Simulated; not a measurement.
Ti₂O

```yaml
crystal:
  lattice:
    - [2.95782, 0.00000, 0.00000]
    - [-1.47891, 2.56155, 0.00000]
    - [0.00000, 0.00000, 4.77502]
  atoms:
    - { symbol: Ti, position: [0.33333, 0.66667, 0.72126] }
    - { symbol: Ti, position: [0.66667, 0.33333, 0.27874] }
    - { symbol: O, position: [0.00000, 0.00000, 0.00000] }
```

Space group P-3m1; not relaxed (largest force 1.3 eV/Å); computed pressure about −3 GPa in this cell.

These are results of Kohn-Sham DFT of a periodic cell, PBEsol, built-in PAW, not measurements.

**Predict the valence pseudo-density and electron localisation function between the atoms.**

Ti–O (2.17 Å): ρ at the midpoint is about 0.41 e/Å³; the ELF peaks at about 0.80 in the valence shell of O, 0.6 Å from its nucleus, and is about 0.10 at the midpoint: no shared electron pair shows on this line.
Ti–Ti (2.72 Å): ρ at the midpoint is about 0.26 e/Å³; the ELF is about 0.25 at the midpoint; no localised pair shows between them.
The ELF has a maximum of about 0.85 in the space between the atoms, 1.7 Å from four Ti atoms, on no atom or two-centre bond.

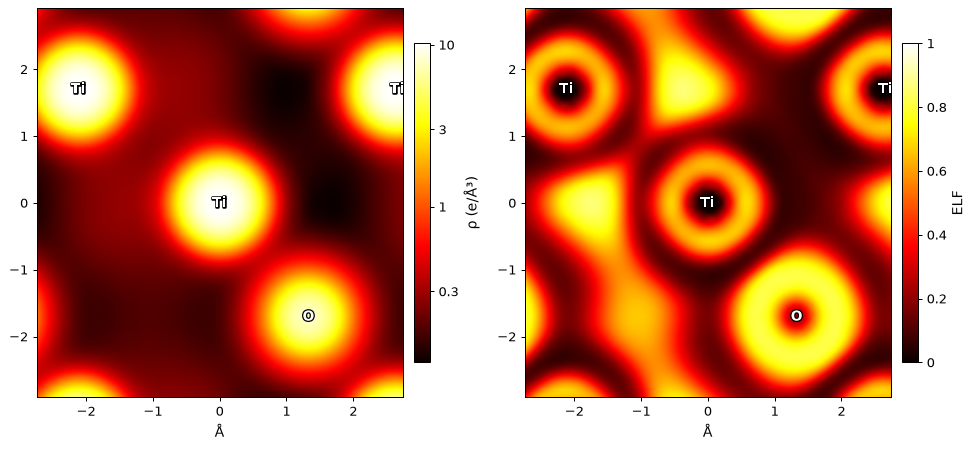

Computed valence pseudo-density and electron localisation function on the (110) plane of the conventional cell, in this order. 

In a PAW calculation such maps are meaningful between the atoms, not at the nuclei.

Cost: a run of the PBEsol single point behind this (3 atoms in its input) took 2.8 s of wall time on one thread of Intel Xeon at 2.3 GHz, with a peak memory of 0.37 GiB. Launch command: `dft run input.yaml --threads 1 --pin off --max-ram 3584MiB --backend cpu --events-out ev --progress --plain --runs-dir out`. The host was shared, so the time is rough. The program was a development build.
